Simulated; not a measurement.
# Li_i (6-fold void) in LiLaO2 (P2_1/c), charge +1

How does the lattice of LiLaO2 (P2_1/c) respond to Li_i (6-fold void) at charge +1, and which states lie at the filling edge? The model is a cell of 64 host atoms with 1 Li put in.

Method: plane-wave PAW DFT, PBEsol; relaxation and single points of a defect supercell at fixed charge in a uniform background.

## (1) Starting point

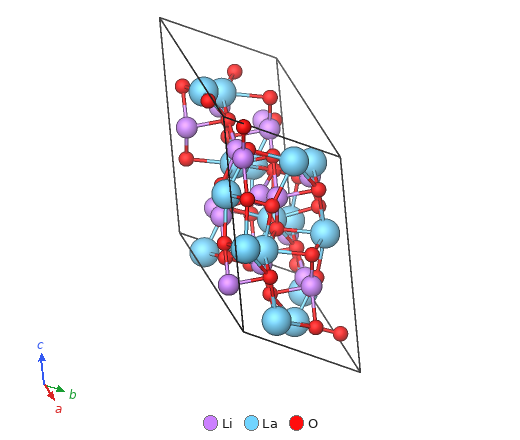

The cell as given, slightly off an axis (lithium purple, lanthanum blue, oxygen red).

The cell holds 65 atoms: 17 Li, 16 La and 32 O. Cell: a = 10.981 Å, b = 9.563 Å, c = 10.981 Å, α = 111.2°, β = 111.8°, γ = 111.1°. It derives from LiLaO2 (space group P2_1/c). Nearest the centre at fractional (0.441, 0.634, 0.553): Li65 at 0.00 Å, La17 at 2.03 Å, O61 at 2.05 Å, La30 at 2.05 Å, O52 at 2.07 Å, Li12 at 2.08 Å, O46 at 2.11 Å, Li1 at 2.44 Å. The cell carries charge +1.

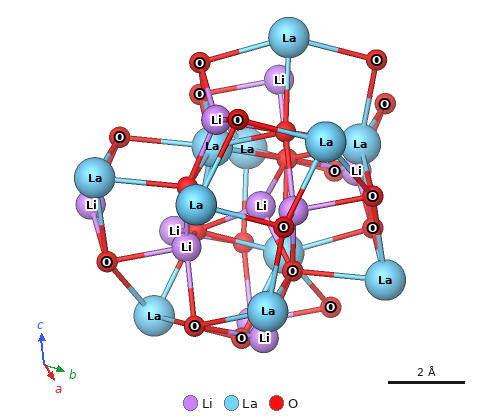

The atoms within 5 Å of the centre.

Screening for the image-charge correction: ε∞ = (4.50, 4.58, 4.51), ε0 = principal values (19.87, 20.07, 24.42), from a response run on this crystal (DFPT, PBEsol) at that run's own cell.

The cell's shortest repeat is 9.6 Å.

## (2) Relaxation, PBEsol

Each atom starts 0.05 Å or so off its site in a random direction. Forces are taken at one point at (¼, ¼, ¼). The cell holds 1 electron fewer than the neutral one, with a uniform background that keeps it neutral on the whole.

Input file qp1.relax/input.yaml:

```yaml
crystal:
  lattice:
    - [-7.10172383, 6.15869257, 5.67639954]
    - [4.55785073, -6.15869257, 5.72242795]
    - [7.10172383, 6.15869257, -5.67639954]
  atoms:
    - { symbol: Li, position: [0.33570452, 0.3238903, 0.34722589] }
    - { symbol: Li, position: [0.33570452, 0.8238903, 0.84722589] }
    - { symbol: Li, position: [0.83570452, 0.3238903, 0.84722589] }
    - { symbol: Li, position: [0.83570452, 0.8238903, 0.34722589] }
    - { symbol: Li, position: [0.02333559, 0.4261097, 0.26181421] }
    - { symbol: Li, position: [0.02333559, 0.9261097, 0.76181421] }
    - { symbol: Li, position: [0.52333559, 0.4261097, 0.76181421] }
    - { symbol: Li, position: [0.52333559, 0.9261097, 0.26181421] }
    - { symbol: Li, position: [0.16429548, 0.1761097, 0.65277411] }
    - { symbol: Li, position: [0.16429548, 0.6761097, 0.15277411] }
    - { symbol: Li, position: [0.66429548, 0.1761097, 0.15277411] }
    - { symbol: Li, position: [0.66429548, 0.6761097, 0.65277411] }
    - { symbol: Li, position: [0.47666441, 0.0738903, 0.73818579] }
    - { symbol: Li, position: [0.47666441, 0.5738903, 0.23818579] }
    - { symbol: Li, position: [0.97666441, 0.0738903, 0.23818579] }
    - { symbol: Li, position: [0.97666441, 0.5738903, 0.73818579] }
    - { symbol: La, position: [0.31346854, 0.49787746, 0.61403179] }
    - { symbol: La, position: [0.31346854, 0.99787746, 0.11403179] }
    - { symbol: La, position: [0.81346854, 0.49787746, 0.11403179] }
    - { symbol: La, position: [0.81346854, 0.99787746, 0.61403179] }
    - { symbol: La, position: [0.11615433, 0.25212254, 0.06559107] }
    - { symbol: La, position: [0.11615433, 0.75212254, 0.56559107] }
    - { symbol: La, position: [0.61615433, 0.25212254, 0.56559107] }
    - { symbol: La, position: [0.61615433, 0.75212254, 0.06559107] }
    - { symbol: La, position: [0.18653146, 0.00212254, 0.38596821] }
    - { symbol: La, position: [0.18653146, 0.50212254, 0.88596821] }
    - { symbol: La, position: [0.68653146, 0.00212254, 0.88596821] }
    - { symbol: La, position: [0.68653146, 0.50212254, 0.38596821] }
    - { symbol: La, position: [0.38384567, 0.24787746, 0.93440893] }
    - { symbol: La, position: [0.38384567, 0.74787746, 0.43440893] }
    - { symbol: La, position: [0.88384567, 0.24787746, 0.43440893] }
    - { symbol: La, position: [0.88384567, 0.74787746, 0.93440893] }
    - { symbol: O, position: [0.12729314, 0.05250471, 0.16469353] }
    - { symbol: O, position: [0.12729314, 0.55250471, 0.66469353] }
    - { symbol: O, position: [0.62729314, 0.05250471, 0.66469353] }
    - { symbol: O, position: [0.62729314, 0.55250471, 0.16469353] }
    - { symbol: O, position: [0.11218881, 0.19749529, 0.82478842] }
    - { symbol: O, position: [0.11218881, 0.69749529, 0.32478842] }
    - { symbol: O, position: [0.61218881, 0.19749529, 0.32478842] }
    - { symbol: O, position: [0.61218881, 0.69749529, 0.82478842] }
    - { symbol: O, position: [0.37270686, 0.44749529, 0.83530647] }
    - { symbol: O, position: [0.37270686, 0.94749529, 0.33530647] }
    - { symbol: O, position: [0.87270686, 0.44749529, 0.33530647] }
    - { symbol: O, position: [0.87270686, 0.94749529, 0.83530647] }
    - { symbol: O, position: [0.38781119, 0.30250471, 0.17521158] }
    - { symbol: O, position: [0.38781119, 0.80250471, 0.67521158] }
    - { symbol: O, position: [0.88781119, 0.30250471, 0.67521158] }
    - { symbol: O, position: [0.88781119, 0.80250471, 0.17521158] }
    - { symbol: O, position: [0.08328271, 0.18499896, 0.47130777] }
    - { symbol: O, position: [0.08328271, 0.68499896, 0.97130777] }
    - { symbol: O, position: [0.58328271, 0.18499896, 0.97130777] }
    - { symbol: O, position: [0.58328271, 0.68499896, 0.47130777] }
    - { symbol: O, position: [0.28630881, 0.06500104, 0.64828375] }
    - { symbol: O, position: [0.28630881, 0.56500104, 0.14828375] }
    - { symbol: O, position: [0.78630881, 0.06500104, 0.14828375] }
    - { symbol: O, position: [0.78630881, 0.56500104, 0.64828375] }
    - { symbol: O, position: [0.41671729, 0.31500104, 0.52869223] }
    - { symbol: O, position: [0.41671729, 0.81500104, 0.02869223] }
    - { symbol: O, position: [0.91671729, 0.31500104, 0.02869223] }
    - { symbol: O, position: [0.91671729, 0.81500104, 0.52869223] }
    - { symbol: O, position: [0.21369119, 0.43499896, 0.35171625] }
    - { symbol: O, position: [0.21369119, 0.93499896, 0.85171625] }
    - { symbol: O, position: [0.71369119, 0.43499896, 0.85171625] }
    - { symbol: O, position: [0.71369119, 0.93499896, 0.35171625] }
  supercell: [1, 1, 1]
  defects:
    - { interstitial: { symbol: Li, position: [0.441262, 0.633824, 0.55312] } }
total_charge: 1
basis:
  ecutwfc: 420
  xc_grid: 2
hamiltonian:
  xc: pbesol
kpoints:
  mp_grid: { grid: [1, 1, 1], shift: [0.25, 0.25, 0.25] }
scf:
  occupations: { method: fixed }
  max_iter: 100
output:
  forces: true
  charged_corrections:
    epsilon: [4.5, 4.58, 4.51]
    static_epsilon: [[20.94, 0.0, 1.74], [0.0, 19.87, 0.0], [1.74, 0.0, 23.55]]
relax:
  f_tol: 0.02
  max_steps: 80
  random_displacement: { amplitude: 0.05, seed: 1798 }
checkpoint:
  write: "../qp1.relax.run"
  compress: false
  write_wavefunctions: true
  write_every: 100000
```

On the command line:

```console
dft run input.yaml --threads 4 --pin off --max-ram 7536MiB --backend cpu --events-out ev --progress --plain --runs-dir out
```

Numbers of over 12 decimals in the logs are rounded to 6 here.

Log:

```text
[... repeated set-up lines and file paths are left out, and long positions are rounded to six places ...]
Engine: dft, aarch64-unknown-linux-gnu
Pseudopotentials: kind: paw
Pseudopotential: Li, paw, valence charge 3, recommended cutoff 420 eV (normal), Li.paw
Pseudopotential: La, paw, valence charge 11, recommended cutoff 420 eV (normal), La.paw
Pseudopotential: O, paw, valence charge 6, recommended cutoff 420 eV (normal), O.paw
Functional definition: PBEsol
  exchange = pbesol_x
  correlation = pbesol_c
Crystal: 65 atoms, lattice volume = 819.245 Å³
Basis set: ecut = 420 eV, 16015 PW (Γ), exchange–correlation on 150×128×150 points (8 copies of the dense FFT grid, shifted against one another)
Bands: 274, of which v1, the nominal top of the filled ones, is band 209 counted from 1 (208 counted from 0)
Symmetry: 1 space group operations
k-points: 1
Non-local potential: Li, projectors of the file, l = 0: 3, l = 1: 2, l = 2: 1
Non-local potential: La, projectors of the file, l = 0: 3, l = 1: 2, l = 2: 2, l = 3: 3
Non-local potential: O, projectors of the file, l = 0: 2, l = 1: 2, l = 2: 1
PAW form: soft (Blöchl's): semilocal exchange-correlation on the pseudo side does not see the compensation charge
PAW frozen core: La, regenerated for the run's functional, and the local potential with it (the file was generated under x = pbe(κ = 0.804, μ = 0.219515), c = pbe(β = 0.066725))
PAW frozen core: O, regenerated for the run's functional, and the local potential with it (the file was generated under x = pbe(κ = 0.804, μ = 0.219515), c = pbe(β = 0.066725))
PAW one-centre angular grid: Li, 110 points (default); XC on 64 Gauss nodes
PAW one-centre angular grid: La, 590 points (default); XC on 64 Gauss nodes
PAW one-centre angular grid: O, 110 points (default); XC on 64 Gauss nodes
Initial density: superposition of atomic densities (neutral atoms scaled as one to the charged cell's electrons: chi_scale 0, normalization atom), corrected by the library's trained network
Initial wavefunctions: pseudopotential atomic-orbital guess
Functional: x = pbesol(κ = 0.804, μ = 0.123457), c = pbesol(β = 0.046)
SCF iter   1: F=—  HF=-120087.084661 eV  |F-HF|=—  |Δ(HF+E_count)|=         —  Δρ=1.15e-2  dr2=1.04e0  ethr=1.77e-3  ⟨swp⟩=6.0  Hψ=842  notcnv=0  defer=60
preconditioner: auto → Resta (q_TF=auto, 2.439 Å⁻¹)  ε∞=5.0  [insulator: Δε(μ)=3.603 eV  Ē_g=12.147 eV  n_scr=202 (ndim 8)  ℏωp=24.3 eV  f_vac=0.000  ε∞_Penn≈5.0]
SCF iter   2: F=—  HF=-120086.879927 eV  |F-HF|=—  |Δ(HF+E_count)|=   2.05e-1  Δρ=4.21e-3  dr2=9.40e-2  ethr=2.49e-4  ⟨swp⟩=3.0  Hψ=463  notcnv=0  defer=63
SCF iter   3: F=—  HF=-120086.861499 eV  |F-HF|=—  |Δ(HF+E_count)|=   1.84e-2  Δρ=1.33e-3  dr2=1.30e-2  ethr=2.25e-5  ⟨swp⟩=3.0  Hψ=406  notcnv=0  defer=63
SCF iter   4: F=—  HF=-120086.860997 eV  |F-HF|=—  |Δ(HF+E_count)|=   5.03e-4  Δρ=3.32e-4  dr2=9.64e-4  ethr=3.12e-6  ⟨swp⟩=4.0  Hψ=415  notcnv=0  defer=63
SCF iter   5: F=—  HF=-120086.861063 eV  |F-HF|=—  |Δ(HF+E_count)|=   6.59e-5  Δρ=2.51e-4  dr2=4.50e-4  ethr=2.31e-7  ⟨swp⟩=2.0  Hψ=483  notcnv=0  defer=63
SCF iter   6: F=—  HF=-120086.860987 eV  |F-HF|=—  |Δ(HF+E_count)|=   7.62e-5  Δρ=3.78e-5  dr2=1.03e-5  ethr=1.08e-7  ⟨swp⟩=2.0  Hψ=394  notcnv=0  defer=63
SCF iter   7: F=-120086.860991 eV  HF=-120086.860991 eV  |F-HF|=3.44e-7  |Δ(HF+E_count)|=   4.31e-6  Δρ=1.43e-5  dr2=1.76e-6  ethr=2.39e-9  ⟨swp⟩=3.0  Hψ=696  notcnv=0
SCF 1 converged in 7 iterations: F = -120086.860991 eV  dr2 = 1.76e-6
  greatest PAW one-centre occupation: 1.000 electrons in one spin orbital (limit 2), on the Li atom at site 64 (counted from 0), in its partial waves of l = 0
relax step   1: F+E_penalty+E_count = -120086.86099051 eV  Δ(F+E_penalty+E_count) = +0.000e0 eV  max|allowed force component| = 4.906e0 eV/Å  Δτ_max = 0.0000 Å  (7 SCF iters, dr2 threshold 1.00e-5 eV, accepted)
[... the SCF cycles and remarks between the steps are left out from here to the last step ...]
relax step   2: F+E_penalty+E_count = -120088.73723533 eV  Δ(F+E_penalty+E_count) = -1.876e0 eV  max|allowed force component| = 8.723e-1 eV/Å  Δτ_max = 0.1985 Å  (6 SCF iters, dr2 threshold 1.00e-4 eV, accepted)
relax step   3: F+E_penalty+E_count = -120089.39085708 eV  Δ(F+E_penalty+E_count) = -6.536e-1 eV  max|allowed force component| = 4.455e-1 eV/Å  Δτ_max = 0.2000 Å  (6 SCF iters, dr2 threshold 4.76e-5 eV, accepted)
relax step   4: F+E_penalty+E_count = -120089.62637618 eV  Δ(F+E_penalty+E_count) = -2.355e-1 eV  max|allowed force component| = 4.208e-1 eV/Å  Δτ_max = 0.2000 Å  (6 SCF iters, dr2 threshold 1.24e-5 eV, accepted)
relax step   5: F+E_penalty+E_count = -120089.80841311 eV  Δ(F+E_penalty+E_count) = -1.820e-1 eV  max|allowed force component| = 4.146e-1 eV/Å  Δτ_max = 0.1952 Å  (6 SCF iters, dr2 threshold 4.62e-5 eV, accepted)
relax step   6: F+E_penalty+E_count = -120089.97003738 eV  Δ(F+E_penalty+E_count) = -1.616e-1 eV  max|allowed force component| = 4.281e-1 eV/Å  Δτ_max = 0.2000 Å  (5 SCF iters, dr2 threshold 1.00e-4 eV, accepted)
relax step   7: F+E_penalty+E_count = -120090.10670025 eV  Δ(F+E_penalty+E_count) = -1.367e-1 eV  max|allowed force component| = 2.533e-1 eV/Å  Δτ_max = 0.1950 Å  (6 SCF iters, dr2 threshold 1.00e-4 eV, accepted)
relax step   8: F+E_penalty+E_count = -120090.21579155 eV  Δ(F+E_penalty+E_count) = -1.091e-1 eV  max|allowed force component| = 2.679e-1 eV/Å  Δτ_max = 0.2000 Å  (6 SCF iters, dr2 threshold 2.25e-5 eV, accepted)
relax step   9: F+E_penalty+E_count = -120090.31751474 eV  Δ(F+E_penalty+E_count) = -1.017e-1 eV  max|allowed force component| = 3.647e-1 eV/Å  Δτ_max = 0.1950 Å  (6 SCF iters, dr2 threshold 2.51e-5 eV, accepted)
relax step  10: F+E_penalty+E_count = -120090.44206223 eV  Δ(F+E_penalty+E_count) = -1.245e-1 eV  max|allowed force component| = 4.208e-1 eV/Å  Δτ_max = 0.1953 Å  (5 SCF iters, dr2 threshold 1.00e-4 eV, accepted)
relax step  11: F+E_penalty+E_count = -120090.57808254 eV  Δ(F+E_penalty+E_count) = -1.360e-1 eV  max|allowed force component| = 3.383e-1 eV/Å  Δτ_max = 0.1953 Å  (5 SCF iters, dr2 threshold 1.00e-4 eV, accepted)
relax step  12: F+E_penalty+E_count = -120090.73160693 eV  Δ(F+E_penalty+E_count) = -1.535e-1 eV  max|allowed force component| = 3.012e-1 eV/Å  Δτ_max = 0.1951 Å  (6 SCF iters, dr2 threshold 7.39e-5 eV, accepted)
relax step  13: F+E_penalty+E_count = -120090.85651733 eV  Δ(F+E_penalty+E_count) = -1.249e-1 eV  max|allowed force component| = 2.265e-1 eV/Å  Δτ_max = 0.2000 Å  (5 SCF iters, dr2 threshold 5.86e-5 eV, accepted)
relax step  14: F+E_penalty+E_count = -120090.90843045 eV  Δ(F+E_penalty+E_count) = -5.191e-2 eV  max|allowed force component| = 4.896e-2 eV/Å  Δτ_max = 0.2000 Å  (7 SCF iters, dr2 threshold 2.90e-5 eV, accepted)
relax step  15: F+E_penalty+E_count = -120090.91850121 eV  Δ(F+E_penalty+E_count) = -1.007e-2 eV  max|allowed force component| = 2.690e-2 eV/Å  Δτ_max = 0.2000 Å  (8 SCF iters, accepted)
relax step  16: F+E_penalty+E_count = -120090.89235877 eV  Δ(F+E_penalty+E_count) = +2.614e-2 eV  max|allowed force component| = 1.768e-1 eV/Å  Δτ_max = 0.1951 Å  (9 SCF iters, rejected (line search))
relax step  17: F+E_penalty+E_count = -120090.92154984 eV  Δ(F+E_penalty+E_count) = -3.049e-3 eV  max|allowed force component| = 7.312e-3 eV/Å  Δτ_max = 0.0850 Å  (8 SCF iters, accepted)
relax step  18: F+E_penalty+E_count = -120090.92120548 eV  Δ(F+E_penalty+E_count) = +3.444e-4 eV  max|allowed force component| = 2.149e-2 eV/Å  Δτ_max = 0.0405 Å  (7 SCF iters, rejected (line search))
SCF iter   1: F=—  HF=-120090.921859 eV  |F-HF|=—  |Δ(HF+E_count)|=         —  Δρ=3.57e-4  dr2=1.12e-3  ethr=2.14e-6  ⟨swp⟩=5.0  Hψ=552  notcnv=0  defer=63
SCF iter   2: F=—  HF=-120090.921714 eV  |F-HF|=—  |Δ(HF+E_count)|=   1.45e-4  Δρ=1.90e-4  dr2=3.22e-4  ethr=2.67e-7  ⟨swp⟩=2.0  Hψ=342  notcnv=0  defer=63
SCF iter   3: F=—  HF=-120090.921669 eV  |F-HF|=—  |Δ(HF+E_count)|=   4.46e-5  Δρ=1.23e-4  dr2=1.29e-4  ethr=7.70e-8  ⟨swp⟩=2.0  Hψ=424  notcnv=0  defer=57
SCF iter   4: F=—  HF=-120090.921655 eV  |F-HF|=—  |Δ(HF+E_count)|=   1.35e-5  Δρ=2.24e-5  dr2=5.01e-6  ethr=3.08e-8  ⟨swp⟩=2.0  Hψ=424  notcnv=0  defer=57
SCF iter   5: F=—  HF=-120090.921713 eV  |F-HF|=—  |Δ(HF+E_count)|=   5.76e-5  Δρ=8.37e-6  dr2=5.04e-7  ethr=1.20e-9  ⟨swp⟩=2.0  Hψ=426  notcnv=0  defer=57
SCF iter   6: F=—  HF=-120090.921713 eV  |F-HF|=—  |Δ(HF+E_count)|=   6.71e-8  Δρ=5.69e-6  dr2=2.32e-7  ethr=2.39e-11  ⟨swp⟩=4.0  Hψ=905  notcnv=0
SCF iter   7: F=-120090.921713 eV  HF=-120090.921713 eV  |F-HF|=2.18e-10  |Δ(HF+E_count)|=   2.16e-8  Δρ=1.00e-6  dr2=7.94e-9  ethr=2.39e-11  ⟨swp⟩=2.0  Hψ=770  notcnv=0
SCF 19 converged in 7 iterations: F = -120090.921713 eV  dr2 = 7.94e-9
relax step  19: F+E_penalty+E_count = -120090.92171308 eV  Δ(F+E_penalty+E_count) = -1.632e-4 eV  max|allowed force component| = 1.061e-2 eV/Å  Δτ_max = 0.0195 Å  (7 SCF iters, accepted)
NSCF: frozen V_eff on 1 k-points
the band table was solved once a step of the walk had ended and its energy, with any forces and stress, was formed, with the checks that follow a solve (1382 applications of the Hamiltonian). They found nothing against the state; [...]
SCF converged after 7 iterations
Free energy (F): -120090.921713 eV
Harris-Foulkes:  -120090.921713 eV  (|F-HF|=2.18e-10)
Internal energy: -120090.921713 eV  (E = F + TS)
E sigma→0 (E₀):  -120090.921713 eV
Fermi energy:    8.610335 eV
--- Per-component energies (eV) ---
  E_band       = -1303.934891
  E_kinetic    = 9086.220692
  E_local      = -16070.575360  (includes V_loc(G=0)·N_el)
  E_nonlocal   = 2549.478395
  E_hartree    = 5577.024947
  E_xc         = -4764.642129
  E_vxc        = -5633.699298  (∫ρ·V_xc dr)
  E_paw        = -90473.925169  (= ΣΔE_a)
  E_vpaw       = -2389.488956  (= ΣTr[D̂ρ^β])
  E_aug_tail   = 0.077610  (compensation charges beyond the density's cutoff)
  E_ewald      = -25998.422064
  E_core_change = 3.841364  (= ΣΔE_core)
  E_smearing   = -0.000000  (= −TS)
  E_closure    = 0.000000  (closes the sum)
  E_deformation_potential = 20.822487  (in the stress; not in F)
  Σ components = -120090.921713   (vs F -120090.921713, Δ=0.00e0)
--- Forces (eV/Å), atoms counted from 1 ---
  atom   1  Li     0.00066845     0.00057865    -0.00131007
  atom   2  Li     0.00021409    -0.00117664     0.00046930
  [... 9 atoms left out ...]
  atom  12  Li     0.00375853     0.00251504    -0.00231482
  [... 4 atoms left out ...]
  atom  17  La    -0.00101655    -0.00044976     0.00141091
  [... 12 atoms left out ...]
  atom  30  La    -0.00004158     0.00496806    -0.00344233
  [... 9 atoms left out ...]
  atom  40  O     -0.00189930    -0.00156296    -0.00171114
  [... 5 atoms left out ...]
  atom  46  O     -0.00220865    -0.00440108     0.00464336
  [... 5 atoms left out ...]
  atom  52  O     -0.00090861    -0.00266002    -0.00409005
  [... 4 atoms left out ...]
  atom  57  O     -0.00235965     0.00079563     0.00056692
  [... 3 atoms left out ...]
  atom  61  O     -0.00117679    -0.00159383     0.00284207
  [... 3 atoms left out ...]
  atom  65  Li     0.00210421     0.00176442     0.00049779
  max |Σ_I F_I| component: 2.68e-5 eV/Å
--- Charged-cell corrections in eV (Makov–Payne, q = +1.000 e, ε = [[20.940, 0.000, 1.740], [0.000, 19.870, 0.000], [1.740, 0.000, 23.550]]) ---
  F (periodic)     = -120090.921713  (uncorrected; the corrections below are reported, never added to it)
  E_corr1          = +0.103348  (monopole, q²α_M/2ε̄L, of the cell on which ε is isotropic)
  F Makov-Payne    = -120090.818365  (F + E_corr1; no measured alignment; for a localised charge, not one spread in a band: unchecked)
  no potential alignment in this run, which stands beside a crystal: run the host's input off dft write-host-input, and read the two finished runs by dft place-levels (neither reads a slab, a wire or a sheet, whose cell leaves a vacuum)
--- Band table (eV) ---
  k-point 0: bands = ["-34.0430", "-34.0209", "-33.9094", "-33.8674", [... 266 left out ...] "14.1182", "14.1217", "14.1312", "14.1386"]
--- Relaxed structure (19 steps of the walk, 17 accepted, 0 SCFs on fresh bases) ---
  F+E_penalty+E_count = -120090.92171308 eV   max|allowed force component| = 1.061e-2 eV/Å
  atoms:
    - { symbol: Li, position: [0.313283, 0.303208, 0.339521] }
    - { symbol: Li, position: [0.378955, 0.889958, 0.871048] }
    [... 9 atoms left out ...]
    - { symbol: Li, position: [0.797401, 0.754542, 0.649477] }
    [... 4 atoms left out ...]
    - { symbol: La, position: [0.301406, 0.500460, 0.615900] }
    [... 12 atoms left out ...]
    - { symbol: La, position: [0.377840, 0.741066, 0.433200] }
    [... 9 atoms left out ...]
    - { symbol: O, position: [0.607876, 0.697322, 0.820932] }
    [... 5 atoms left out ...]
    - { symbol: O, position: [0.379846, 0.800939, 0.672954] }
    [... 5 atoms left out ...]
    - { symbol: O, position: [0.587604, 0.683900, 0.486402] }
    [... 4 atoms left out ...]
    - { symbol: O, position: [0.414185, 0.323328, 0.530904] }
    [... 3 atoms left out ...]
    - { symbol: O, position: [0.204205, 0.427878, 0.348849] }
    [... 3 atoms left out ...]
    - { symbol: Li, position: [0.580191, 0.567592, 0.613565] }
```

The job ended after 2.8 min (4 threads of Arm Neoverse V2, shared host; peak memory 1.6 GiB; 11 min of CPU time).

(Part 1 of 2 ends here.)

[Logs are printed without paths, hosts, clocks, repeated set-up lines and the standing remarks that a program may print on its own settings, such as how far it seeks lower states.]

[Hosts, paths, dates, database ids (printed as entryN), source tags and the programs' standing remarks are cut or masked in the printed files.]

[A defect's name tells the site on which it was built; relaxed atoms can leave that site.]

[For some hosts the program warned that the k-mesh of the response run may be too coarse for force constants and the static dielectric constant; such warnings are not shown here.]
